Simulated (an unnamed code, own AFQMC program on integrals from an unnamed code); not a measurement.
**AlGeH (triplet): quantum Monte Carlo beside coupled cluster at angle Al2–Ge1–H3 = 160.5°, cc-pVDZ**

Aim: compute AlGeH (triplet) with auxiliary-field quantum Monte Carlo on the same integrals as coupled cluster, and set the energies side by side.

Method: cc-pVDZ, frozen cores; program: unnamed code, Gaussian basis, and an in-house AFQMC program on its integrals; all values are calculated.

Plan: PBE (unrestricted); r2SCAN (unrestricted); PBE0 (unrestricted); B3LYP (unrestricted); wB97M-V (unrestricted); B2PLYP (unrestricted); CCSD(T) on ROHF; CCSDT(Q) on ROHF; Phaseless AFQMC, CISD trial on ROHF; Phaseless AFQMC, single-determinant trial on ROHF; Free-projection AFQMC, CISD trial on ROHF; Free-projection AFQMC, CID trial on ROHF; CCSD(T) on UHF; CCSDT(Q) on UHF; Phaseless AFQMC, CISD trial on UHF; Phaseless AFQMC, single-determinant trial on UHF; Free-projection AFQMC, CISD trial on UHF; Free-projection AFQMC, single-determinant trial on UHF; Free-projection AFQMC, CID trial on UHF.

4 further runs of the same task are left out: 4 that didn't finish.

**1. The system**

The geometry derives from a PBE0/def2-TZVP stationary point (not a proven minimum). One angle is set to the value named; bond lengths are kept. No spin-orbit coupling is included. The filled d shell of Ge may be among the frozen orbitals whatever the setting's name suggests; the logs give the count.

3 atoms, charge 0, spin multiplicity 3.

Atoms are counted from 1 here; the program's logs count them from 0.

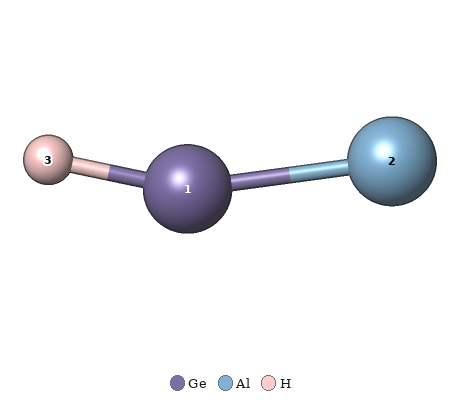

The geometry (germanium purple, aluminium light blue, hydrogen pink); atoms are numbered from 1 in the order of the file.

**2. PBE (unrestricted)**

File in.yaml:

```yaml
crystal:
  periodic: [false, false, false]
  atoms:
    - {symbol: Ge, position_ang: [0.000000, 0.119077, 0.320309]}
    - {symbol: Al, position_ang: [0.000000, -1.856132, -1.127017]}
    - {symbol: H, position_ang: [0.000000, 1.737055, 0.806709]}
basis:
  gaussian: {orbitals: cc-pVDZ}
magnetization: {spin_polarized: true, initial_magnetization: 2}
hamiltonian: {xc: {name: PBE}}
output: {orbitals: {seedname: orbitals}}
```

Launch:

```sh
> dft run in.yaml --threads 1 --pin off --events-out ev --progress --plain --max-ram 1382MiB
```

The program printed:

```text
Functional definition: PBE
  name "PBE"
  cite "Perdew, Burke & Ernzerhof, Phys. Rev. Lett. 77, 3865 (1996) doi:10.1103/PhysRevLett.77.3865"
  parent pbe
  parameter kappa = 0.804
  parameter beta = 0.06672455060314922
  exchange = pbe_x(kappa = kappa, mu = beta*pi^2/3)
  correlation = pbe_c(beta = beta)
553 factors; integrals over basis functions are off by at most 1.2e-3 eV
mean field evaluation 1: about -63115.5200 eV, gradient 7.5e0 eV
mean field evaluation 2: about -63112.5659 eV, gradient 1.6e1 eV
mean field evaluation 4: about -63116.1962 eV, gradient 5.9e-1 eV
mean field evaluation 8: about -63116.1984 eV, gradient 2.3e-2 eV
mean field evaluation 16: about -63116.1984 eV, gradient 3.9e-5 eV
mean field -63116.19842798 eV, -2319.4775105325 hartree, gradient 3.9e-5 eV, S^2 2.012037; 3 other end points of the search recorded, 0 dependent functions left out
reference -63116.19845896 eV, -2319.4775116707 hartree; 24, 22 occupied and 26, 28 virtual orbitals, 553 factors
Total energy: -63116.19845896 eV, -2319.4775116707 hartree
```

It took 1.9 s on 1 thread of Intel Xeon Platinum 8488C (Sapphire Rapids), shared host.

From the report: ⟨S²⟩ of the determinant 2.012 (pure triplet: 2.00).

**3. r2SCAN (unrestricted)**

in.yaml: that of step 2 with these lines changed.

```diff
@@ -9,3 +9,2 @@
 magnetization: {spin_polarized: true, initial_magnetization: 2}
-hamiltonian: {xc: {name: PBE}}
-output: {orbitals: {seedname: orbitals}}
+hamiltonian: {xc: {name: r2SCAN}}
```

Same command.

The program printed:

```text
Functional definition: r2SCAN
  name "r2SCAN"
  cite "Furness, Kaplan, Ning, Perdew & Sun, J. Phys. Chem. Lett. 11, 8208 (2020) doi:10.1021/acs.jpclett.0c02405"
  cite "Furness, Kaplan, Ning, Perdew & Sun, J. Phys. Chem. Lett. 11, 9248 (2020) doi:10.1021/acs.jpclett.0c03077"
  parent r2scan
  parameter k0 = 0.174
  parameter k1 = 0.065
  parameter a1 = 4.9479
  exchange = r2scan_x(k0 = k0, k1 = k1, a1 = a1)
  correlation = r2scan_c
553 factors; integrals over basis functions are off by at most 1.2e-3 eV
mean field evaluation 1: about -63126.6636 eV, gradient 6.8e0 eV
mean field evaluation 2: about -63124.6992 eV, gradient 1.4e1 eV
mean field evaluation 4: about -63127.2902 eV, gradient 4.5e-1 eV
mean field evaluation 8: about -63127.2951 eV, gradient 4.4e-2 eV
mean field evaluation 16: about -63127.2952 eV, gradient 3.2e-4 eV
mean field -63127.29520630 eV, -2319.8853096140 hartree, gradient 7.0e-5 eV, S^2 2.034246; 2 other end points of the search recorded, 0 dependent functions left out
reference -63127.29521822 eV, -2319.8853100520 hartree; 24, 22 occupied and 26, 28 virtual orbitals, 553 factors
Total energy: -63127.29521822 eV, -2319.8853100520 hartree
```

Run time: 2.7 s. Hardware: 1 thread of Intel Xeon Platinum 8488C (Sapphire Rapids), shared host.

From the report: ⟨S²⟩ of the determinant 2.034 (pure triplet: 2.00).

**4. PBE0 (unrestricted)**

in.yaml: that of step 3 with these lines changed.

```diff
@@ -9,2 +9,3 @@
 magnetization: {spin_polarized: true, initial_magnetization: 2}
-hamiltonian: {xc: {name: r2SCAN}}
+hamiltonian: {xc: {name: PBE0}}
+output: {orbitals: {seedname: orbitals}}
```

Launched as before.

The program printed:

```text
Functional definition: PBE0
  name "PBE0"
  cite "Adamo & Barone, J. Chem. Phys. 110, 6158 (1999) doi:10.1063/1.478522"
  cite "Perdew, Burke & Ernzerhof, Phys. Rev. Lett. 77, 3865 (1996) doi:10.1103/PhysRevLett.77.3865"
  parent pbe
  parameter a = 0.25
  parameter kappa = 0.804
  parameter beta = 0.06672455060314922
  exchange = (1 - a)*pbe_x(kappa = kappa, mu = beta*pi^2/3) + a*exact_x
  correlation = pbe_c(beta = beta)
553 factors; integrals over basis functions are off by at most 1.2e-3 eV
mean field evaluation 1: about -63117.7155 eV, gradient 5.8e0 eV
mean field evaluation 2: about -63117.4368 eV, gradient 7.6e0 eV
mean field evaluation 4: about -63118.1867 eV, gradient 2.7e-1 eV
mean field evaluation 8: about -63118.2001 eV, gradient 5.8e-2 eV
mean field evaluation 16: about -63118.2003 eV, gradient 6.1e-4 eV
mean field -63118.20031865 eV, -2319.5510786574 hartree, gradient 5.5e-5 eV, S^2 2.020817; 0 other end points of the search recorded, 0 dependent functions left out
reference -63118.20034179 eV, -2319.5510795078 hartree; 24, 22 occupied and 26, 28 virtual orbitals, 553 factors
Total energy: -63118.20034179 eV, -2319.5510795078 hartree
```

Wall time 1.6 s (1 thread of Intel Xeon Platinum 8488C (Sapphire Rapids), shared host).

From the report: ⟨S²⟩ of the determinant 2.021 (pure triplet: 2.00).

**5. B3LYP (unrestricted)**

in.yaml: that of step 4 with these lines changed.

```diff
@@ -9,3 +9,2 @@
 magnetization: {spin_polarized: true, initial_magnetization: 2}
-hamiltonian: {xc: {name: PBE0}}
-output: {orbitals: {seedname: orbitals}}
+hamiltonian: {xc: {name: B3LYP}}
```

Launched as before.

The program printed, shortened:

```text
Functional definition: B3LYP
  name "B3LYP"
  cite "Stephens, Devlin, Chabalowski & Frisch, J. Phys. Chem. 98, 11623 (1994) doi:10.1021/j100096a001"
  cite "Becke, Phys. Rev. A 38, 3098 (1988) doi:10.1103/PhysRevA.38.3098"
  cite "Lee, Yang & Parr, Phys. Rev. B 37, 785 (1988) doi:10.1103/PhysRevB.37.785"
  cite "Vosko, Wilk & Nusair, Can. J. Phys. 58, 1200 (1980) doi:10.1139/p80-159"
[...]
553 factors; integrals over basis functions are off by at most 1.2e-3 eV
[...]
mean field -63130.26298211 eV, -2319.9943733632 hartree, gradient 8.0e-5 eV, S^2 2.010737; 0 other end points of the search recorded, 0 dependent functions left out
reference -63130.26317727 eV, -2319.9943805355 hartree; 24, 22 occupied and 26, 28 virtual orbitals, 553 factors
Total energy: -63130.26317727 eV, -2319.9943805355 hartree
```

It took 1.5 s on 1 thread of Intel Xeon Platinum 8488C (Sapphire Rapids), shared host.

From the report: ⟨S²⟩ of the determinant 2.011 (pure triplet: 2.00).

**6. wB97M-V (unrestricted)**

in.yaml: that of step 5 with these lines changed.

```diff
@@ -9,2 +9,3 @@
 magnetization: {spin_polarized: true, initial_magnetization: 2}
-hamiltonian: {xc: {name: B3LYP}}
+hamiltonian: {xc: {name: wB97M-V}}
+output: {orbitals: {seedname: orbitals}}
```

Same command.

The program printed, shortened:

```text
Functional definition: wB97M-V
  name "wB97M-V"
  cite "Mardirossian & Head-Gordon, J. Chem. Phys. 144, 214110 (2016) doi:10.1063/1.4952647"
  cite "Becke, J. Chem. Phys. 107, 8554 (1997) doi:10.1063/1.475007"
  cite "Vydrov & Van Voorhis, J. Chem. Phys. 133, 244103 (2010) doi:10.1063/1.3521275"
  # Of w^i u^j: cxij and so on, Table III.
[...]
  gx(w, u) = 1 - cx + cx01*u + cx10*w
  gss(w, u) = css00 + css04*u^4 + css10*w + css20*w^2 + css43*w^4*u^3
  gos(w, u) = cos00 + cos10*w + (cos20 + cos21*u)*w^2 + (cos60 + cos61*u)*w^6
[...]
      + integral(e_c_pw_mod_opposite_spin*gos(b97_w_opposite, b97_u_opposite)) + vv10(b, c)
553 factors; integrals over basis functions are off by at most 1.2e-3 eV
166 factors; integrals over basis functions are off by at most 7.3e-6 eV
[...]
mean field -63124.79796221 eV, -2319.7935375864 hartree, gradient 6.7e-5 eV, S^2 2.007829; 0 other end points of the search recorded, 0 dependent functions left out
reference -63124.79799472 eV, -2319.7935387809 hartree; 24, 22 occupied and 26, 28 virtual orbitals, 553 factors
Total energy: -63124.79799472 eV, -2319.7935387809 hartree
```

It took 6 s on 1 thread of Intel Xeon Platinum 8488C (Sapphire Rapids), shared host.

From the report: ⟨S²⟩ of the determinant 2.008 (pure triplet: 2.00).

**7. B2PLYP (unrestricted)**

in.yaml: that of step 6 with these lines changed.

```diff
@@ -9,3 +9,3 @@
 magnetization: {spin_polarized: true, initial_magnetization: 2}
-hamiltonian: {xc: {name: wB97M-V}}
-output: {orbitals: {seedname: orbitals}}
+hamiltonian: {xc: {name: B2PLYP}}
+correlation: {electrons: outside_noble_gas}
```

Same command.

The program printed, shortened:

```text
Functional definition: B2PLYP
  name "B2PLYP"
  cite "Grimme, J. Chem. Phys. 124, 034108 (2006) doi:10.1063/1.2148954"
  cite "Becke, Phys. Rev. A 38, 3098 (1988) doi:10.1103/PhysRevA.38.3098"
  cite "Lee, Yang & Parr, Phys. Rev. B 37, 785 (1988) doi:10.1103/PhysRevB.37.785"
[...]
553 factors; integrals over basis functions are off by at most 1.2e-3 eV
[...]
mean field -63112.63398307 eV, -2319.3465195979 hartree, gradient 8.2e-6 eV, S^2 2.029571; 2 other end points of the search recorded, 0 dependent functions left out
19 core orbitals not correlated: weight in the atoms' cores, before any rotation towards them, 0.999 or more for the frozen orbitals, at most 0.000 for the correlated occupied ones
reference -63112.63410671 eV, -2319.3465241416 hartree; 5, 3 occupied and 26, 28 virtual orbitals, 553 factors
second order -3.94950342 eV of doubles, -0.00000000 eV of singles
Total energy: -63113.70047263 eV, -2319.3857123664 hartree
```

It took 1.9 s on 1 thread of Intel Xeon Platinum 8488C (Sapphire Rapids), shared host.

From the report: ⟨S²⟩ of the determinant 2.030 (pure triplet: 2.00).

**8. CCSD(T) on ROHF**

in.yaml: that of step 7 with these lines changed.

```diff
@@ -8,4 +8,3 @@
   gaussian: {orbitals: cc-pVDZ}
-magnetization: {spin_polarized: true, initial_magnetization: 2}
-hamiltonian: {xc: {name: B2PLYP}}
-correlation: {electrons: outside_noble_gas}
+magnetization: {spin_polarized: false, initial_magnetization: 2}
+correlation: {method: ccsd_t, electrons: outside_noble_gas, hamiltonian_folder: ham}
```

Same command.

The program printed, shortened:

```text
Functional definition: HF
  name "HF"
  cite "Fock, Z. Phys. 61, 126 (1930) doi:10.1007/BF01340294"
  parent pbe
[...]
553 factors; integrals over basis functions are off by at most 1.2e-3 eV
[...]
mean field -63069.85430687 eV, -2317.7743954947 hartree, gradient 2.6e-6 eV, S^2 2.000000; 2 other end points of the search recorded, 0 dependent functions left out
[...]
determinant -63069.85430687 eV, -2317.7743954947 hartree, with singles and doubles -63073.85844004 eV, -2317.9215446747 hartree
determinant -63067.59959997 eV, -2317.6915365444 hartree, with singles and doubles -63071.87872437 eV, -2317.8487914656 hartree
determinant -63067.23366244 eV, -2317.6780885884 hartree, with singles and doubles -63071.21924580 eV, -2317.8245560752 hartree
19 core orbitals not correlated: weight in the atoms' cores, before any rotation towards them, 1.000 or more for the frozen orbitals, at most 0.000 for the correlated occupied ones
reference -63069.85430687 eV, -2317.7743954947 hartree; 5, 3 occupied and 26, 28 virtual orbitals, 553 factors
second order -3.04608854 eV of doubles, -0.06852537 eV of singles
cycle   1  -4.00408323 eV  change    5.0e-5 eV  update   2.4e-3
[...]
cycle   9  -4.00518912 eV  change    6.7e-6 eV  update   4.5e-6
perturbative correction -0.15075136 eV, -0.0055400103 hartree
Total energy: -63074.01024735 eV, -2317.9271234904 hartree
```

Run time: 2.3 s. Hardware: 1 thread of Intel Xeon Platinum 8488C (Sapphire Rapids), shared host.

From the report: correlation -4.1559 eV; T1 0.036; largest double amplitude 0.08.

This run also writes the integrals to the folder ham.

**9. CCSDT(Q) on ROHF**

in.yaml: that of step 8 with these lines changed.

```diff
@@ -9,2 +9,2 @@
 magnetization: {spin_polarized: false, initial_magnetization: 2}
-correlation: {method: ccsd_t, electrons: outside_noble_gas, hamiltonian_folder: ham}
+correlation: {method: ccsdt_q, electrons: outside_noble_gas}
```

Same command.

The program printed, shortened:

```text
Functional definition: HF
  name "HF"
  cite "Fock, Z. Phys. 61, 126 (1930) doi:10.1007/BF01340294"
  parent pbe
[...]
946 factors; integrals over basis functions are off by at most 1.1e-7 eV
[...]
mean field -63069.85434817 eV, -2317.7743970125 hartree, gradient 1.6e-6 eV, S^2 2.000000; 1 other end points of the search recorded, 0 dependent functions left out
[...]
determinant -63069.85434817 eV, -2317.7743970125 hartree, with singles and doubles -63073.85848737 eV, -2317.9215464141 hartree
determinant -63067.59964646 eV, -2317.6915382531 hartree, with singles and doubles -63071.87876329 eV, -2317.8487928961 hartree
19 core orbitals not correlated: weight in the atoms' cores, before any rotation towards them, 1.000 or more for the frozen orbitals, at most 0.000 for the correlated occupied ones
reference -63069.85434817 eV, -2317.7743970125 hartree; 5, 3 occupied and 26, 28 virtual orbitals, 946 factors
second order -3.04611317 eV of doubles, -0.06852478 eV of singles
cycle   1  -3.71445140 eV  change   -6.0e-1 eV  update   9.1e-2
[...]
cycle  22  -4.19782094 eV  change    6.6e-7 eV  update   5.9e-7
perturbative correction -0.00921220 eV, -0.0003385422 hartree
Total energy: -63074.06138131 eV, -2317.9290026289 hartree
```

Wall time 9.5 s (1 thread of Intel Xeon Platinum 8488C (Sapphire Rapids), shared host).

From the report: correlation -4.2070 eV; T1 0.039; largest double amplitude 0.09.

**10. Phaseless AFQMC, CISD trial on ROHF**

It reads the integrals that the CCSD(T) run on this determinant wrote.

Launch:

```sh
> afqmc ham --method phaseless --trial cisd --walkers 60 --populations 1 --least-time 40 --time-step 0.005 --steps-per-block 50 --equilibration-blocks 28 --max-blocks 300 --target-error 0.00034 --factor-cut 1e-05 --start spin_pure --seed 2799 --release-times 0.24,0.51,0.99,1.62,2.4 --release-step 0.03 --release-every 4 --taylor-order 6
```

The program printed:

```text
orbitals 31  electrons 5 3  factors 227 of 553
reference energy -2317.77439549 Eh
CCSD correlation -0.14718788 Eh in 14 cycles, weight of the determinant in the CISD state 0.8539
energy of the start -2317.921581 Eh
 block  time / (1/Eh)  mean weight  energy / Eh
     1     0.250  0.9998  -2317.919899
     2     0.500  1.0004  -2317.919907
     3     0.750  0.9994  -2317.920446
     4     1.000  1.0002  -2317.921765
     5     1.250  0.9995  -2317.921532
     6     1.500  1.0000  -2317.921912
     7     1.750  1.0007  -2317.923863
     8     2.000  1.0003  -2317.924078
     9     2.250  1.0001  -2317.926403
    10     2.500  0.9994  -2317.925605
    13     3.250  1.0005  -2317.931194
    19     4.750  1.0027  -2317.928770
    25     6.250  1.0003  -2317.925299
    31     7.750  0.9979  -2317.930582
    37     9.250  0.9995  -2317.926533
    43    10.750  1.0002  -2317.925319
    49    12.250  1.0003  -2317.922951
    55    13.750  1.0006  -2317.923064
    61    15.250  1.0004  -2317.929974
    67    16.750  1.0013  -2317.929664
    73    18.250  0.9997  -2317.928863
    79    19.750  0.9997  -2317.928237
    85    21.250  0.9984  -2317.927813
    91    22.750  1.0000  -2317.929196
    97    24.250  1.0015  -2317.927076
   103    25.750  1.0006  -2317.927270
   109    27.250  0.9994  -2317.928315
   115    28.750  0.9981  -2317.929923
   121    30.250  1.0012  -2317.928254
   127    31.750  1.0015  -2317.927100
   133    33.250  0.9998  -2317.925720
   139    34.750  1.0002  -2317.931857
   145    36.250  1.0009  -2317.930351
   151    37.750  1.0012  -2317.932088
   157    39.250  0.9992  -2317.925147
   163    40.750  1.0000  -2317.929493
   169    42.250  0.9999  -2317.927180
   175    43.750  0.9996  -2317.930834
   181    45.250  1.0016  -2317.927197
   187    46.750  0.9999  -2317.926111
   193    48.250  0.9987  -2317.924928
   199    49.750  1.0009  -2317.929324
   205    51.250  1.0016  -2317.932000
   211    52.750  0.9996  -2317.929693
   217    54.250  1.0002  -2317.932570
   223    55.750  0.9993  -2317.926934
   229    57.250  1.0005  -2317.927487
   235    58.750  0.9970  -2317.925794
   241    60.250  0.9995  -2317.929133
   247    61.750  0.9997  -2317.925685
   253    63.250  1.0000  -2317.931600
   259    64.750  0.9990  -2317.927268
   265    66.250  1.0013  -2317.925856
blocks merged  error / Eh  count
     1  0.000170  240
     2  0.000221  120
     4  0.000281  60
     8  0.000338  30
    16  0.000364  15
released: time / (1/Eh)  energy / Eh  error  mean overlap
  0.24  -2317.928144  0.000329  0.9963
  0.51  -2317.928466  0.000322  0.9900
  0.99  -2317.928674  0.000370  0.9910
  1.62  -2317.928826  0.000480  0.9955
  2.40  -2317.928706  0.000403  0.9968
energy -2317.927911 +/- 0.000338 Eh
```

Energy -63074.0317 ± 0.0092 eV. Caveats: constraint bias not in the error.

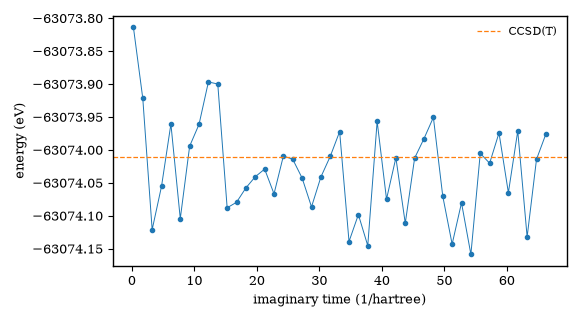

Block energies along the walk.

**11. Phaseless AFQMC, single-determinant trial on ROHF**

It reads the integrals that the CCSD(T) run on this determinant wrote.

Launch:

```sh
> afqmc ham --method phaseless --trial hf --walkers 120 --populations 1 --least-time 40 --time-step 0.005 --steps-per-block 20 --equilibration-blocks 112 --max-blocks 600 --target-error 0.00102 --factor-cut 1e-05 --start spin_pure --seed 8729 --taylor-order 6
```

The program printed:

```text
orbitals 31  electrons 5 3  factors 227 of 553
reference energy -2317.77439549 Eh
CCSD correlation -0.14718788 Eh in 14 cycles, weight of the determinant in the CISD state 0.8539
energy of the start -2317.774415 Eh
 block  time / (1/Eh)  mean weight  energy / Eh
     1     0.100  0.9994  -2317.791280
     2     0.200  1.0011  -2317.806516
     3     0.300  1.0005  -2317.820014
     4     0.400  1.0011  -2317.826463
     5     0.500  1.0005  -2317.840452
     6     0.600  1.0019  -2317.849103
     7     0.700  1.0009  -2317.857047
     8     0.800  1.0009  -2317.867608
     9     0.900  0.9999  -2317.875620
    10     1.000  1.0005  -2317.881219
    18     1.800  1.0002  -2317.892777
    35     3.500  0.9992  -2317.909341
    52     5.200  1.0004  -2317.923349
    69     6.900  1.0005  -2317.917417
    86     8.600  1.0004  -2317.926882
   103    10.300  0.9990  -2317.921273
   120    12.000  0.9995  -2317.919271
   137    13.700  1.0000  -2317.928752
   154    15.400  0.9991  -2317.928119
   171    17.100  0.9996  -2317.940012
   188    18.800  0.9994  -2317.946284
   205    20.500  1.0002  -2317.922476
   222    22.200  0.9995  -2317.933620
   239    23.900  0.9987  -2317.922750
   256    25.600  0.9998  -2317.926040
   273    27.300  0.9994  -2317.930572
   290    29.000  1.0000  -2317.940645
   307    30.700  0.9997  -2317.919772
   324    32.400  1.0014  -2317.930103
   341    34.100  1.0005  -2317.923364
   358    35.800  1.0007  -2317.922674
   375    37.500  0.9996  -2317.915200
   392    39.200  1.0003  -2317.943101
   409    40.900  1.0006  -2317.916088
   426    42.600  1.0007  -2317.935347
   443    44.300  1.0003  -2317.923704
   460    46.000  0.9997  -2317.915961
   477    47.700  0.9987  -2317.911300
   494    49.400  0.9995  -2317.924772
   511    51.100  1.0007  -2317.924829
   528    52.800  0.9924  -2317.937917
   545    54.500  1.0002  -2317.918787
   562    56.200  0.9992  -2317.929178
   579    57.900  0.9998  -2317.916928
   596    59.600  0.9995  -2317.926736
   613    61.300  1.0001  -2317.931102
   630    63.000  0.9995  -2317.916494
   647    64.700  1.0010  -2317.954126
   664    66.400  1.0000  -2317.924917
   681    68.100  0.9999  -2317.935169
   698    69.800  0.9999  -2317.925177
blocks merged  error / Eh  count
     1  0.000423  600
     2  0.000569  300
     4  0.000759  150
     8  0.000971  75
    16  0.001125  37
    32  0.001187  18
    64  0.001381  9
energy -2317.926643 +/- 0.001187 Eh
```

Energy -63073.9972 ± 0.0323 eV. Caveats: constraint bias not in the error.

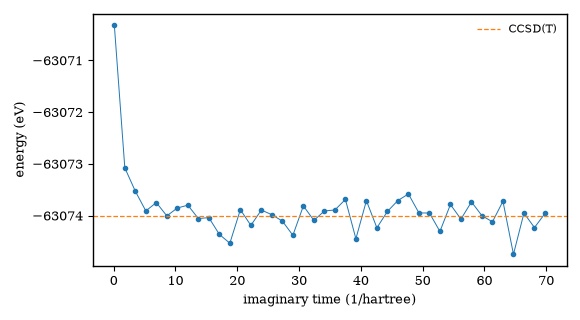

Block energies along the walk.

[end of part 1 of 2]
